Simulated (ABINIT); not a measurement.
Single-point calculation, with input and output: AlN

System: AlN (P2₁, 4 atoms in the cell).
Method: Kohn-Sham DFT of a periodic cell, PBE, JTH PAW PBE v2.0, no spin polarisation (ABINIT 10.8.3).

The structure derives from an entry of the Crystallography Open Database. The geometry was changed: shear strain of 4 %.

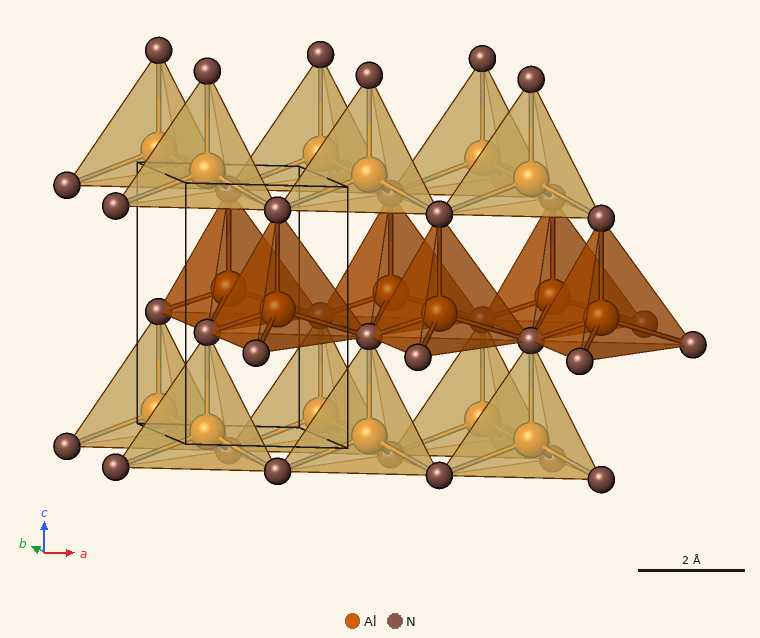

**Figure 1.** The structure as given in the input (polyhedral view of the cell of the calculation, repeated 3 × 2 × 1, seen slightly off an axis; polyhedra are completed across the faces of the cell). An atom can appear more than once, as a periodic image.

### Input
```
# Pseudopotentials
pp_dirpath "./"
pseudos "Al.GGA_PBE-JTH.xml, N.GGA_PBE-JTH.xml"

# Structure
acell 3*1.0 Angstrom
rprim
     3.1130000000     0.0622600000     0.0000000000
    -1.5025812584     2.6648070820     0.0000000000
     0.0000000000     0.0000000000     4.9810000000
ntypat 2
znucl 13 7
natom 4
typat 1 1 2 2
xred
     0.6666666667     0.3333333333     0.5000000000
     0.3333333333     0.6666666667     0.0000000000
     0.6666666667     0.3333333333     0.8800000000
     0.3333333333     0.6666666667     0.3800000000
chkprim 0
chksymtnons 0
tolsym 1.0e-6

# Plane-wave basis
ecut 26.0
pawecutdg 48.0
pawxcdev 0

# k points
kptopt 1
ngkpt 10 10 6
nshiftk 1
shiftk 0.0 0.0 0.0

# Exchange and correlation
ixc 11

# Bands and occupations
nband 12
occopt 3
tsmear 0.05 eV

# SCF cycle
nstep 100
tolvrs 1.0e-9

# Output
iomode 3
prtwf 0
prteig 0
prtebands 0
enunit 2
prtden 1
prtvha 1
prtvclmb 1
prtpot 1
```

Launch command:
```bash
abinit run.abi > log 2>&1
```

### Log
```
.Version 10.8.3 of ABINIT
 Symmetries : space group P2_1 (#  4); Bravais mP (primitive monocl.)
================================================================================
 Values of the parameters that define the memory need of the present run
     intxc =       0    ionmov =       0      iscf =      17    lmnmax =       8
     lnmax =       4     mgfft =      45  mpssoang =       2    mqgrid =    3001
     natom =       4  nloc_mem =       2    nspden =       1   nspinor =       1
    nsppol =       1      nsym =       2    n1xccc =       1    ntypat =       2
    occopt =       3   xclevel =       2
       mpw =        1801          nfft =       40500          nkpt =         208
 PAW method is used; the additional fine FFT grid is defined by:
   mgfftf=        60    nfftf =     96000
================================================================================
================================================================================

--------------------------------------------------------------------------------
------------- Echo of variables that govern the present computation ------------
--------------------------------------------------------------------------------
 -outvars: echo values of preprocessed input variables --------
            acell      1.8897261259E+00  1.8897261259E+00  1.8897261259E+00 Bohr
              amu      2.69815390E+01  1.40067400E+01
          chkprim           0
      chksymtnons           0
             ecut      2.60000000E+01 Hartree
           enunit           2
                       outvar_i_n : Printing only first  50 k-points.
              ixc          11
                       outvar_i_n : Printing only first  50 k-points.
         kptrlatt       10    0    0      0   10    0      0    0    6
          kptrlen      5.64763550E+01
            natom           4
            nband          12
            ngfft          30      30      45
          ngfftdg          40      40      60
             nkpt         208
            nstep         100
             nsym           2
           ntypat           2
                       prtocc : prtvol=0, do not print more k-points.
           occopt           3
        pawecutdg      4.80000000E+01 Hartree
         pawxcdev           0
        prtebands           0
           prteig           0
           prtpot           1
         prtvclmb           1
           prtvha           1
            prtwf           0
            rprim      3.1130000000E+00  6.2260000000E-02  0.0000000000E+00
                      -1.5025812584E+00  2.6648070820E+00  0.0000000000E+00
                       0.0000000000E+00  0.0000000000E+00  4.9810000000E+00
          spgroup           4
           tolsym      1.00000000E-06
           tolvrs      1.00000000E-09
           tsmear      1.83746611E-03 Hartree
            typat      1  1  2  2
           useylm           1
                       outvars : Printing only first  50 k-points.
           xangst      1.5744729140E+00  9.2977569391E-01  2.4905000000E+00
                       3.5945827579E-02  1.7972913881E+00  0.0000000000E+00
                       1.5744729140E+00  9.2977569391E-01  4.3832800000E+00
                       3.5945827579E-02  1.7972913881E+00  1.8927800000E+00
            xcart      2.9753226002E+00  1.7570214200E+00  4.7063629166E+00
                       6.7927769494E-02  3.3963884919E+00  0.0000000000E+00
                       2.9753226002E+00  1.7570214200E+00  8.2831987332E+00
                       6.7927769494E-02  3.3963884919E+00  3.5768358166E+00
             xred      6.6666666670E-01  3.3333333330E-01  5.0000000000E-01
                       3.3333333330E-01  6.6666666670E-01  0.0000000000E+00
                       6.6666666670E-01  3.3333333330E-01  8.8000000000E-01
                       3.3333333330E-01  6.6666666670E-01  3.8000000000E-01
            znucl       13.00000    7.00000

================================================================================

 chkinp: Checking input parameters for consistency.

================================================================================
== DATASET  1 ==================================================================

--- !DatasetInfo
iteration_state: {dtset: 1, }
dimensions: {natom: 4, nkpt: 208, mband: 12, nsppol: 1, nspinor: 1, nspden: 1, mpw: 1801, }
cutoff_energies: {ecut:  26.0, pawecutdg:  48.0, }
electrons: {nelect:   1.60000000E+01, charge:   0.00000000E+00, occopt:   3.00000000E+00, tsmear:   1.83746611E-03, }
meta: {optdriver: 0, ionmov: 0, optcell: 0, iscf: 17, paral_kgb: 0, }
...

 Exchange-correlation functional for the present dataset will be:
  GGA: Perdew-Burke-Ernzerhof functional - ixc=11
  J.P.Perdew, K.Burke, M.Ernzerhof, PRL 77, 3865 (1996)

 Real(R)+Recip(G) space primitive vectors, cartesian coordinates (Bohr,Bohr^-1):
 R(1)=  5.8827174  0.1176543  0.0000000  G(1)=  0.1680938  0.0947816  0.0000000
 R(2)= -2.8394671  5.0357556  0.0000000  G(2)= -0.0039273  0.1963655  0.0000000
 R(3)=  0.0000000  0.0000000  9.4127258  G(3)=  0.0000000  0.0000000  0.1062392
 Unit cell volume ucvol=  2.8198647E+02 bohr^3
 Angles (23,13,12)=  9.00000000E+01  9.00000000E+01  1.18271201E+02 degrees

 Coarse grid specifications (used for wave-functions):

 getcut: wavevector=  0.0000  0.0000  0.0000  ngfft=  30  30  45
         ecut(hartree)=     26.000   => boxcut(ratio)=   2.03650

 Fine grid specifications (used for densities):

 getcut: wavevector=  0.0000  0.0000  0.0000  ngfft=  40  40  60
         ecut(hartree)=     48.000   => boxcut(ratio)=   2.04386

--- Pseudopotential description ------------------------------------------------
- pspini: atom type   1  psp file is ./Al.GGA_PBE-JTH.xml
 Pseudopotential format is: paw10
 basis_size (lnmax)=  4 (lmn_size=  8), orbitals=   0   0   1   1
 Spheres core radius: rc_sph= 1.90363307
 Shapefunction is SIN type: shapef(r)=[sin(pi*r/rshp)/(pi*r/rshp)]**2
 Radius for shape functions =  1.60786206
 Compensation charge density is not taken into account in XC energy/potential

- pspini: atom type   2  psp file is ./N.GGA_PBE-JTH.xml
 Pseudopotential format is: paw10
 basis_size (lnmax)=  4 (lmn_size=  8), orbitals=   0   0   1   1
 Spheres core radius: rc_sph= 1.20497474
 Shapefunction is SIN type: shapef(r)=[sin(pi*r/rshp)/(pi*r/rshp)]**2
 Radius for shape functions =  1.00243812
 Compensation charge density is not taken into account in XC energy/potential

  -1.78826511E+01                                ecore*ucvol(ha*bohr**3)
--------------------------------------------------------------------------------

================================================================================

--- !BeginCycle
iteration_state: {dtset: 1, }
solver: {iscf: 17, nstep: 100, nline: 4, wfoptalg: 10, }
tolerances: {tolvrs: 1.00E-09, }
...

     iter   Etot(hartree)      deltaE(h)  residm     nres2
 ETOT  1  -24.613722727906    -2.461E+01 5.531E-02 6.667E+01
 ETOT  2  -24.488629583495     1.251E-01 1.307E-02 1.772E+01
 ETOT  3  -24.469517584438     1.911E-02 1.370E-02 1.598E+00
 ETOT  4  -24.469678807863    -1.612E-04 3.661E-03 4.375E-02
 ETOT  5  -24.469658148254     2.066E-05 6.365E-04 2.567E-03
 ETOT  6  -24.469673594639    -1.545E-05 7.297E-04 5.035E-04
 ETOT  7  -24.469673501968     9.267E-08 1.414E-04 5.174E-05
 ETOT  8  -24.469673561683    -5.972E-08 1.850E-04 9.369E-07
 ETOT  9  -24.469673561904    -2.212E-10 1.415E-04 6.204E-07
 ETOT 10  -24.469673561311     5.936E-10 1.541E-04 7.158E-09
 ETOT 11  -24.469673561319    -8.690E-12 9.318E-05 2.325E-09
 ETOT 12  -24.469673561320    -4.157E-13 8.918E-05 2.843E-10

 At SCF step   12       nres2   =  2.84E-10 < tolvrs=  1.00E-09 =>converged.

 Cartesian components of stress tensor (hartree/bohr^3)
  sigma(1 1)= -1.36978147E-04  sigma(3 2)=  0.00000000E+00
  sigma(2 2)= -1.38757840E-04  sigma(3 1)=  0.00000000E+00
  sigma(3 3)= -1.80156106E-04  sigma(2 1)=  2.42044634E-04

--- !ResultsGS
iteration_state: {dtset: 1, }
comment   : Summary of ground state results
lattice_vectors:
- [  5.8827174,   0.1176543,   0.0000000, ]
- [ -2.8394671,   5.0357556,   0.0000000, ]
- [  0.0000000,   0.0000000,   9.4127258, ]
lattice_lengths: [   5.88389,    5.78113,    9.41273, ]
lattice_angles: [ 90.000,  90.000, 118.271, ] # degrees, (23, 13, 12)
lattice_volume:   2.8198647E+02
convergence: {deltae: -4.157E-13, res2:  2.843E-10, residm:  8.918E-05, diffor: null, }
etotal    :  -2.44696736E+01
entropy   :   0.00000000E+00
fermie    :   3.20427234E-01
cartesian_stress_tensor: # hartree/bohr^3
- [ -1.36978147E-04,   2.42044634E-04,   0.00000000E+00, ]
- [  2.42044634E-04,  -1.38757840E-04,   0.00000000E+00, ]
- [  0.00000000E+00,   0.00000000E+00,  -1.80156106E-04, ]
pressure_GPa:   4.4709E+00
xred      :
- [  6.6667E-01,   3.3333E-01,   5.0000E-01, Al]
- [  3.3333E-01,   6.6667E-01,   0.0000E+00, Al]
- [  6.6667E-01,   3.3333E-01,   8.8000E-01,  N]
- [  3.3333E-01,   6.6667E-01,   3.8000E-01,  N]
cartesian_forces: # hartree/bohr
- [  7.11060461E-03,  -5.73101495E-04,  -2.14052913E-03, ]
- [ -7.11060461E-03,   5.73101495E-04,  -2.14052913E-03, ]
- [  8.33923249E-03,  -5.82308264E-04,   2.14052913E-03, ]
- [ -8.33923249E-03,   5.82308264E-04,   2.14052913E-03, ]
force_length_stats: {min:   7.44788615E-03, max:   8.62923788E-03, mean:   8.03856202E-03, }
...

 Integrated electronic density in atomic spheres:
 ------------------------------------------------
 Atom  Sphere_radius  Integrated_density
    1        1.90363          0.89758737
    2        1.90363          0.89758737
    3        1.20497          2.61750421
    4        1.20497          2.61750421

================================================================================

 ----iterations are completed or convergence reached----

 Mean square residual over all n,k,spin=   72.430E-09; max=  89.179E-06
 reduced coordinates (array xred) for    4 atoms
       0.666666666700      0.333333333300      0.500000000000
       0.333333333300      0.666666666700      0.000000000000
       0.666666666700      0.333333333300      0.880000000000
       0.333333333300      0.666666666700      0.380000000000
 rms dE/dt=  3.2137E-02; max dE/dt=  4.8989E-02; dE/dt below (all hartree)
    1      -0.041762249781      0.023076326605      0.020446799484
    2       0.041762249781     -0.023076326605      0.020446799484
    3      -0.048988837214      0.026611338037     -0.019849628132
    4       0.048988837214     -0.026611338037     -0.019849628132

 cartesian coordinates (angstrom) at end:
    1      1.57447291402052     0.92977569391325     2.49050000000000
    2      0.03594582757948     1.79729138808675     0.00000000000000
    3      1.57447291402052     0.92977569391325     4.38328000000000
    4      0.03594582757948     1.79729138808675     1.89278000000000

 cartesian forces (hartree/bohr) at end:
    1      0.00711060460777    -0.00057310149508    -0.00214052912677
    2     -0.00711060460777     0.00057310149508    -0.00214052912677
    3      0.00833923248861    -0.00058230826352     0.00214052912677
    4     -0.00833923248861     0.00058230826352     0.00214052912677
 frms,max,avg= 4.6535785E-03 8.3392325E-03   0.000E+00  0.000E+00 -3.172E-05 h/b

 cartesian forces (eV/Angstrom) at end:
    1      0.36564199018629    -0.02947006377069    -0.11007043326641
    2     -0.36564199018629     0.02947006377069    -0.11007043326641
    3      0.42882057602098    -0.02994349483916     0.11007043326641
    4     -0.42882057602098     0.02994349483916     0.11007043326641
 frms,max,avg= 2.3929663E-01 4.2882058E-01   0.000E+00  0.000E+00 -1.631E-03 e/A
 length scales=  1.889726125908  1.889726125908  1.889726125908 bohr
              =  1.000000000000  1.000000000000  1.000000000000 angstroms
 Fermi (or HOMO) energy (hartree) =   0.32043   Average Vxc (hartree)=  -0.39217
 Eigenvalues (hartree) for nkpt= 208  k points:
 kpt#   1, nband= 12, wtk=  0.00167, kpt=  0.0000  0.0000  0.0000 (reduced coord)
  -0.29187   -0.21286    0.04572    0.23119    0.23935    0.25561    0.26304    0.26582
   0.41976    0.50843    0.65248    0.66552
      occupation numbers for kpt#   1
   2.00000    2.00000    2.00000    2.00000    2.00000    2.00000    2.00000    2.00000
   0.00000    0.00000    0.00000    0.00000
 prteigrs : prtvol=0 or 1, do not print more k-points.

 Fermi (or HOMO) energy (eV) =   8.71927   Average Vxc (eV)= -10.67143
 Eigenvalues (   eV  ) for nkpt= 208  k points:
 kpt#   1, nband= 12, wtk=  0.00167, kpt=  0.0000  0.0000  0.0000 (reduced coord)
  -7.94208   -5.79219    1.24405    6.29111    6.51312    6.95561    7.15758    7.23321
  11.42213   13.83506   17.75499   18.10963
 prteigrs : prtvol=0 or 1, do not print more k-points.

--- !EnergyTerms
iteration_state     : {dtset: 1, }
comment             : Components of total free energy in Hartree
kinetic             :  1.40255482794424E+01
hartree             :  5.72979455356255E+00
xc                  : -7.74450271116278E+00
Ewald energy        : -2.17430217599588E+01
psp_core            : -6.34166999813436E-02
local_psp           : -1.83132767885694E+01
PAW spherical_terms :  3.63920557718750E+00
internal            : -2.44696695494799E+01
'-kT*entropy'       :  1.24776963699669E-15
total_energy        : -2.44696695494799E+01
total_energy_eV     : -6.65853629422417E+02
...

--- !EnergyTermsDC
iteration_state     : {dtset: 1, }
comment             : '"Double-counting" decomposition of free energy'
band_energy         :  1.17563924176941E+00
Ewald energy        : -2.17430217599588E+01
psp_core            : -6.34166999813436E-02
xc_dc               : -4.63533148625217E+00
PAW spherical_terms :  7.96457143103001E-01
internal            : -2.44696735613199E+01
'-kT*entropy'       :  1.24776963699669E-15
total_energy_dc     : -2.44696735613199E+01
total_energy_dc_eV  : -6.65853738590144E+02
...

--- !EnergyTermsWithPAWCore
iteration_state     : {dtset: 1, }
comment             : 'Components of total free energy, including PAW core contributions'
Total energy        : -5.95366024588113E+02
Total energy DC     : -5.95366028599953E+02
Total energy (eV)   : -1.62007348528014E+04
Total energy DC (eV): -1.62007349619691E+04
...

 Cartesian components of stress tensor (hartree/bohr^3)
  sigma(1 1)= -1.36978147E-04  sigma(3 2)=  0.00000000E+00
  sigma(2 2)= -1.38757840E-04  sigma(3 1)=  0.00000000E+00
  sigma(3 3)= -1.80156106E-04  sigma(2 1)=  2.42044634E-04

-Cartesian components of stress tensor (GPa)         [Pressure=  4.4709E+00 GPa]
- sigma(1 1)= -4.03003623E+00  sigma(3 2)=  0.00000000E+00
- sigma(2 2)= -4.08239659E+00  sigma(3 1)=  0.00000000E+00
- sigma(3 3)= -5.30037563E+00  sigma(2 1)=  7.12119900E+00

== END DATASET(S) ==============================================================
================================================================================

 -outvars: echo values of variables after computation  --------
            acell      1.8897261259E+00  1.8897261259E+00  1.8897261259E+00 Bohr
           etotal     -2.4469673561E+01
            fcart      7.1106046078E-03 -5.7310149508E-04 -2.1405291268E-03
                      -7.1106046078E-03  5.7310149508E-04 -2.1405291268E-03
                       8.3392324886E-03 -5.8230826352E-04  2.1405291268E-03
                      -8.3392324886E-03  5.8230826352E-04  2.1405291268E-03
            rprim      3.1130000000E+00  6.2260000000E-02  0.0000000000E+00
                      -1.5025812584E+00  2.6648070820E+00  0.0000000000E+00
                       0.0000000000E+00  0.0000000000E+00  4.9810000000E+00
           strten     -1.3697814736E-04 -1.3875783962E-04 -1.8015610578E-04
                       0.0000000000E+00  0.0000000000E+00  2.4204463417E-04
           xangst      1.5744729140E+00  9.2977569391E-01  2.4905000000E+00
                       3.5945827579E-02  1.7972913881E+00  0.0000000000E+00
                       1.5744729140E+00  9.2977569391E-01  4.3832800000E+00
                       3.5945827579E-02  1.7972913881E+00  1.8927800000E+00
             xred      6.6666666670E-01  3.3333333330E-01  5.0000000000E-01
                       3.3333333330E-01  6.6666666670E-01  0.0000000000E+00
                       6.6666666670E-01  3.3333333330E-01  8.8000000000E-01
                       3.3333333330E-01  6.6666666670E-01  3.8000000000E-01
 Calculation completed.
```

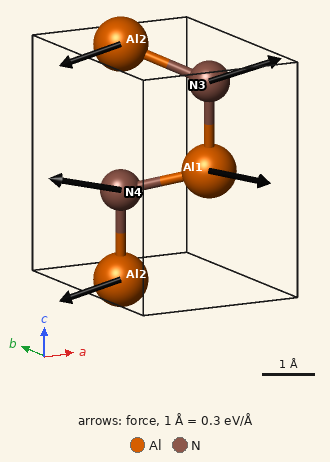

**Figure 2.** Forces on the atoms as black arrows (ball-and-stick view of the cell of the calculation, seen at an oblique angle; atoms are numbered from 1 in the order of the input). The largest act on N3, N4 (0.44 eV/Å); Al1, Al2 (0.38 eV/Å). The geometry is not a stationary point of this energy.

### Key numbers

```json
{"quantity": "outcome", "value": "converged"}
{"quantity": "space group (tolerance 0.01 Å)", "value": "P2₁ (4)"}
{"quantity": "electrons treated", "value": "16"}
{"quantity": "free energy", "value": "−665.8537 eV"}
{"quantity": "Fermi energy", "value": "8.719 eV"}
{"quantity": "gap on the k-point mesh", "value": "4.19 eV"}
{"quantity": "pressure", "value": "4.47 GPa"}
{"quantity": "largest force (length of the vector)", "value": "0.444 eV/Å"}
{"quantity": "hardware", "value": "1 thread of Arm Neoverse V1, 24 GiB of memory available, shared host"}
{"quantity": "wall time", "value": "2.5 min"}
{"quantity": "peak memory", "value": "0.22 GiB"}
```
